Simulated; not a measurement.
**Geometry relaxation of CaC2 (part 1 of 2)**

- system: CaC2 (I4/mmm, 3 atoms in the cell)
- method: DFT r2SCAN, scalar-relativistic, plane waves, PAW, no spin polarisation

The structure was made by swapping elements on the sites of another compound; it need not be a known phase. It belongs to a series of runs on one base structure; here: Sr -> Ca on all its sites, cell and atoms relaxed. Figures and captions count atoms from 1; the log counts them from 0 in places.

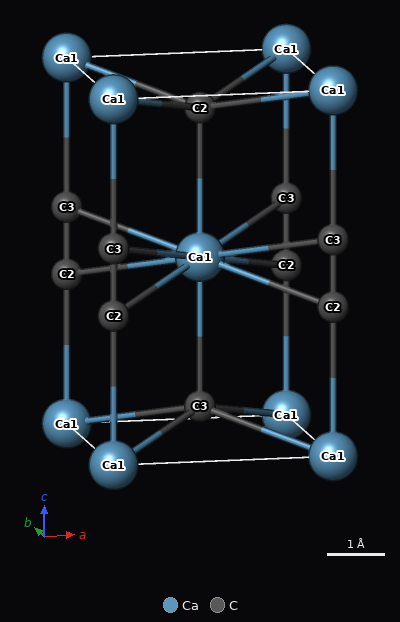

*The starting structure (ball-and-stick view of the cell 2 times as large as that of the calculation, set on its symmetry axes, seen slightly off an axis; atoms are numbered from 1 in the order of the input). An atom can appear more than once, as a periodic image.*

Near neighbours in the periodic cell (some may lie outside the picture): Ca has 10 C at 2.68 to 2.86 Å; C has 1 C at 1.21 Å and 5 Ca at 2.68 to 2.86 Å.

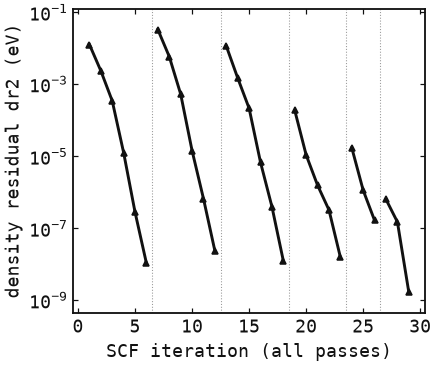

*Convergence of the self-consistent field: density residual dr2 against the SCF iteration. The dotted lines part the SCF passes of the relaxation: geometry steps, rejected trials and re-solves on a re-selected basis.*

The 6 passes take 3 to 6 iterations each, 29 in all.

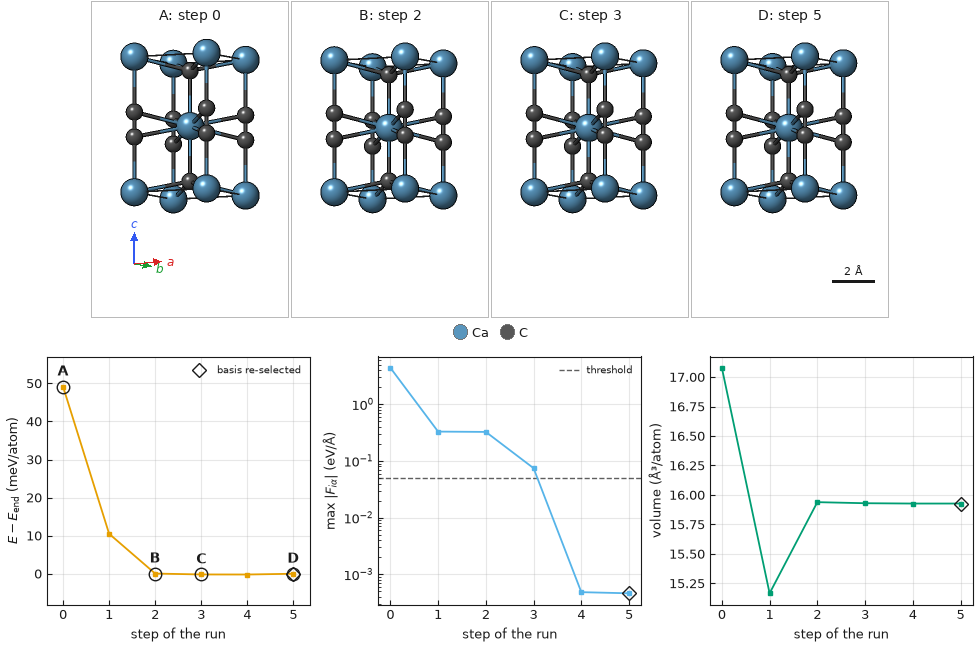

*Frames of the relaxation (ball-and-stick view of the cell 2 times as large as that of the calculation, set on its symmetry axes, seen at an oblique angle) above the curves, on which the letters mark them (the first geometry is step 0 here and step 1 in the log).*

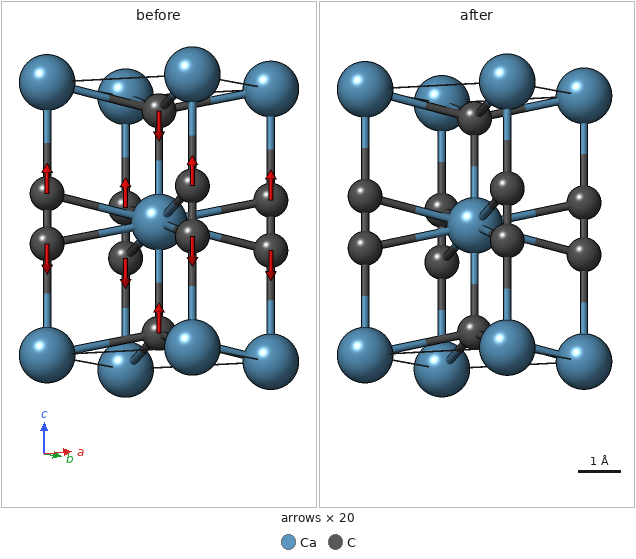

*Before (left) and after (right) the relaxation, at one scale (ball-and-stick view of the cell 2 times as large as that of the calculation, set on its symmetry axes, seen at an oblique angle). The red arrows give the displacements (without the part carried along by the change of the cell), magnified 20 times.*

The largest moves relative to the cell, 0.038 Å, are those of C2 and C3. Ca stays in place. The drawn cell changes as follows: a = b 3.953 → 3.866 Å (−2.2 %), c 6.559 → 6.392 Å (−2.5 %); the volume changes by −6.7 %. Distances before and after: Ca1–C2 2.676 → 2.570 Å, C2–C3 1.207 → 1.252 Å. The space group stays I4/mmm (No. 139). The energy falls by 49.4 meV per atom in 4 geometry steps. The largest force component goes from 4.4 to 0.00046 eV/Å. The pressure goes from 1.01 to 0.00 GPa. A last SCF at the same geometry on a re-selected plane-wave basis shifts the energy by +0.2 meV per atom. (Atoms are counted from 1 in the order of the input.)

The input and output of the run follow.

The input:
```yaml
crystal:
  lattice:
    - [-1.9762639017, 1.9762639017, 3.2796503171]
    - [1.9762639017, -1.9762639017, 3.2796503171]
    - [1.9762639017, 1.9762639017, -3.2796503171]
  atoms:
    - { symbol: Ca, position: [0.0, 0.0, 0.0] }
    - { symbol: C, position: [0.4079580021, 0.4079580021, 0.0] }
    - { symbol: C, position: [0.5920419979, 0.5920419979, 0.0] }
basis:
  ecutwfc: 500
kpoints:
  mp_grid: { grid: [8, 8, 8] }
hamiltonian:
  xc: r2scan
scf:
  occupations: { method: gaussian, width: 0.1 }
output:
  forces: true
  stress: true
  eigenvalues: true
relax:
  adjacent_minimum: "off"
  f_tol: 0.05
  max_steps: 60
  cell: { stress_tol: 0.5 }
```

Launched with:
```bash
dft run input.yaml --threads 1 --pin off --max-ram 2560MiB --backend cpu --events-out ev --progress --plain --runs-dir out
```

The program's output:
```
Engine: dft, aarch64-unknown-linux-gnu
Pseudopotentials: kind: paw
Pseudopotential: Ca, paw, valence charge 10, recommended cutoff 500 eV (meta_gga), Ca.paw
Pseudopotential: C, paw, valence charge 4, recommended cutoff 500 eV (meta_gga), C.paw
Functional definition: r2SCAN
  parameter k0 = 0.174
  parameter k1 = 0.065
  parameter a1 = 4.9479
  exchange = r2scan_x(k0 = k0, k1 = k1, a1 = a1)
  correlation = r2scan_c
Crystal: 3 atoms, lattice volume = 51.236 Å³
Basis set: ecut = 500 eV, 1275 PW (Γ), exchange–correlation on 128×128×128 points (64 copies of the dense FFT grid, shifted against one another)
Bands: 13, of which v1, the nominal top of the filled ones, is band 9 counted from 1 (8 counted from 0)
Symmetry: 16 space group operations
Space group: I4/mmm (ITA 139), of the structure as read, at distance tolerance 3.7e-5 Å
k-points: 59 of 512
Non-local potential: Ca, projectors of the file, l = 0: 3, l = 1: 2, l = 2: 2
Non-local potential: C, projectors of the file, l = 0: 2, l = 1: 2, l = 2: 1
PAW form: soft (Blöchl's): semilocal exchange-correlation on the pseudo side does not see the compensation charge
PAW frozen core: Ca, regenerated for the run's functional (the file was generated under x = pbe(κ = 0.804, μ = 0.2195149727645171), c = pbe(β = 0.06672455060314922))
PAW frozen core: C, regenerated for the run's functional (the file was generated under x = pbe(κ = 0.804, μ = 0.2195149727645171), c = pbe(β = 0.06672455060314922))
PAW one-centre angular grid: Ca, 302 points (default); XC on 160 Gauss nodes
PAW one-centre angular grid: C, 302 points (default); XC on 239 of its mesh's 2573 points in the sphere
Initial density: superposition of atomic densities (neutral atoms: chi_scale 0, normalization atom), corrected by the library's trained network
Initial wavefunctions: pseudopotential atomic-orbital guess
Functional: x = r2scan, c = r2scan; τ floored in thin density (d = 2e-4 eV/Å³)
SCF iter   1: F=—  HF=-2325.268691 eV  |F-HF|=—  |Δ(HF+E_count)|=         —  Δρ=6.21e-3  dr2=1.26e-2  dr2_τ=3.98e-1  ethr=1.77e-3  ⟨swp⟩=5.9  Hψ=4910  notcnv=0
preconditioner: auto → none  [insulator: Δε(μ)=2.030 eV  Ē_g=10.314 eV  σ=0.100 eV  W_gap=1.00  n_scr=14 (ndim 8)  ℏωp=16.4 eV  f_vac=0.000  D(μ)=0.00/eV (n_scr^D=0)  ε∞_Penn≈3.5]
SCF iter   2: F=—  HF=-2325.283538 eV  |F-HF|=—  |Δ(HF+E_count)|=   1.48e-2  Δρ=3.43e-3  dr2=2.35e-3  dr2_τ=1.97e-4  ethr=7.01e-5  ⟨swp⟩=2.0  Hψ=1949  notcnv=0
SCF iter   3: F=—  HF=-2325.280973 eV  |F-HF|=—  |Δ(HF+E_count)|=   2.56e-3  Δρ=1.11e-3  dr2=3.43e-4  dr2_τ=9.23e-5  ethr=1.30e-5  ⟨swp⟩=2.1  Hψ=1014  notcnv=0
SCF iter   4: F=—  HF=-2325.280708 eV  |F-HF|=—  |Δ(HF+E_count)|=   2.65e-4  Δρ=2.65e-4  dr2=1.25e-5  dr2_τ=3.16e-6  ethr=1.91e-6  ⟨swp⟩=2.5  Hψ=1146  notcnv=0
SCF iter   5: F=—  HF=-2325.280703 eV  |F-HF|=—  |Δ(HF+E_count)|=   5.19e-6  Δρ=4.24e-5  dr2=2.79e-7  dr2_τ=4.86e-8  ethr=6.92e-8  ⟨swp⟩=2.6  Hψ=1200  notcnv=0
SCF iter   6: F=-2325.280704 eV  HF=-2325.280704 eV  |F-HF|=8.92e-9  |Δ(HF+E_count)|=   2.76e-7  Δρ=6.22e-6  dr2=1.06e-8  dr2_τ=1.43e-9  ethr=5.56e-10  ⟨swp⟩=6.1  Hψ=3956  notcnv=0
SCF 1 converged in 6 iterations: F = -2325.280704 eV  dr2 = 1.06e-8
  greatest PAW one-centre occupation: 0.995 electrons in one spin orbital (limit 2), on the Ca atom at site 0 (counted from 0), in its partial waves of l = 0
relax step   1: F+E_penalty+E_count = -2325.28070350 eV  Δ(F+E_penalty+E_count) = +0.000e0 eV  max|allowed force component| = 4.393e0 eV/Å  Δτ_max = 0.0000 Å  P = +1.011 GPa  Ω = 51.236 Å³  (6 SCF iters, dr2 threshold 1.00e-7 eV, accepted)
Crystal: 3 atoms, lattice volume = 45.498 Å³
Basis set: ecut = 500 eV, 1175 PW (Γ), exchange–correlation on 128×128×128 points (64 copies of the dense FFT grid, shifted against one another)
Initial density: handed on by an earlier stage of this run
Initial wavefunctions: those handed on with the density
iter 1 solved again at ethr=1.83e-4 eV; its pass at ethr=3.10e-3 eV (dr2=3.30e-2 eV) is discarded
SCF iter   1: F=—  HF=-2325.324640 eV  |F-HF|=—  |Δ(HF+E_count)|=         —  Δρ=1.04e-2  dr2=3.27e-2  dr2_τ=1.67e-1  ethr=1.83e-4  ⟨swp⟩=1.6  Hψ=5967  notcnv=0
preconditioner: auto → none  [insulator: Δε(μ)=1.478 eV  Ē_g=16.484 eV  σ=0.100 eV  W_gap=1.00  n_scr=14 (ndim 8)  ℏωp=22.0 eV  f_vac=0.000  D(μ)=0.00/eV (n_scr^D=0)  ε∞_Penn≈2.8]
SCF iter   2: F=—  HF=-2325.395359 eV  |F-HF|=—  |Δ(HF+E_count)|=   7.07e-2  Δρ=5.11e-3  dr2=5.82e-3  dr2_τ=5.30e-4  ethr=1.82e-4  ⟨swp⟩=2.1  Hψ=1537  notcnv=0
SCF iter   3: F=—  HF=-2325.396674 eV  |F-HF|=—  |Δ(HF+E_count)|=   1.31e-3  Δρ=1.29e-3  dr2=5.29e-4  dr2_τ=1.10e-4  ethr=3.23e-5  ⟨swp⟩=2.1  Hψ=1006  notcnv=0
SCF iter   4: F=—  HF=-2325.396669 eV  |F-HF|=—  |Δ(HF+E_count)|=   4.89e-6  Δρ=2.93e-4  dr2=1.42e-5  dr2_τ=3.16e-6  ethr=2.94e-6  ⟨swp⟩=2.3  Hψ=1099  notcnv=0
SCF iter   5: F=—  HF=-2325.396683 eV  |F-HF|=—  |Δ(HF+E_count)|=   1.43e-5  Δρ=7.09e-5  dr2=6.59e-7  dr2_τ=2.71e-7  ethr=7.91e-8  ⟨swp⟩=2.8  Hψ=1384  notcnv=0
SCF iter   6: F=-2325.396683 eV  HF=-2325.396683 eV  |F-HF|=4.68e-9  |Δ(HF+E_count)|=   4.08e-7  Δρ=9.97e-6  dr2=2.34e-8  dr2_τ=5.50e-9  ethr=1.67e-9  ⟨swp⟩=6.4  Hψ=3873  notcnv=0
SCF 2 converged in 6 iterations: F = -2325.396683 eV  dr2 = 2.34e-8
relax step   2: F+E_penalty+E_count = -2325.39668343 eV  Δ(F+E_penalty+E_count) = -1.160e-1 eV  max|allowed force component| = 3.293e-1 eV/Å  Δτ_max = 0.0501 Å  P = +4.322 GPa  Ω = 45.498 Å³  energy of the carried Pulay correction = +9.957e-4 eV  (6 SCF iters, dr2 threshold 3.00e-7 eV, accepted)
Crystal: 3 atoms, lattice volume = 47.817 Å³
Basis set: ecut = 500 eV, 1223 PW (Γ), exchange–correlation on 128×128×128 points (64 copies of the dense FFT grid, shifted against one another)
iter 1 solved again at ethr=6.29e-5 eV; its pass at ethr=3.10e-3 eV (dr2=1.13e-2 eV) is discarded
SCF iter   1: F=—  HF=-2325.395538 eV  |F-HF|=—  |Δ(HF+E_count)|=         —  Δρ=4.92e-3  dr2=1.14e-2  dr2_τ=2.84e-2  ethr=6.29e-5  ⟨swp⟩=1.0  Hψ=5871  notcnv=0
preconditioner: auto → none  [insulator: Δε(μ)=1.634 eV  Ē_g=16.348 eV  σ=0.100 eV  W_gap=1.00  n_scr=14 (ndim 8)  ℏωp=21.5 eV  f_vac=0.000  D(μ)=0.00/eV (n_scr^D=0)  ε∞_Penn≈2.7]
SCF iter   2: F=—  HF=-2325.428204 eV  |F-HF|=—  |Δ(HF+E_count)|=   3.27e-2  Δρ=1.93e-3  dr2=1.48e-3  dr2_τ=1.67e-4  ethr=6.29e-5  ⟨swp⟩=2.0  Hψ=1534  notcnv=0
SCF iter   3: F=—  HF=-2325.428042 eV  |F-HF|=—  |Δ(HF+E_count)|=   1.62e-4  Δρ=7.63e-4  dr2=2.13e-4  dr2_τ=3.68e-5  ethr=8.24e-6  ⟨swp⟩=2.0  Hψ=1214  notcnv=0
SCF iter   4: F=—  HF=-2325.428034 eV  |F-HF|=—  |Δ(HF+E_count)|=   7.30e-6  Δρ=1.78e-4  dr2=6.73e-6  dr2_τ=7.73e-7  ethr=1.18e-6  ⟨swp⟩=2.0  Hψ=1050  notcnv=0
SCF iter   5: F=—  HF=-2325.428036 eV  |F-HF|=—  |Δ(HF+E_count)|=   1.84e-6  Δρ=3.51e-5  dr2=3.96e-7  dr2_τ=8.49e-8  ethr=3.74e-8  ⟨swp⟩=2.0  Hψ=1292  notcnv=0
SCF iter   6: F=-2325.428036 eV  HF=-2325.428036 eV  |F-HF|=3.89e-9  |Δ(HF+E_count)|=   4.25e-8  Δρ=8.47e-6  dr2=1.24e-8  dr2_τ=1.23e-9  ethr=1.67e-9  ⟨swp⟩=5.3  Hψ=3696  notcnv=0
SCF 3 converged in 6 iterations: F = -2325.428036 eV  dr2 = 1.24e-8
```

Time and hardware: the r2SCAN cell relaxation behind this (3 atoms in its input) took 39 s (wall time) on one thread of Arm Neoverse V1, with a peak memory of 0.5 GiB. The host was shared with other jobs. The program was a development build.
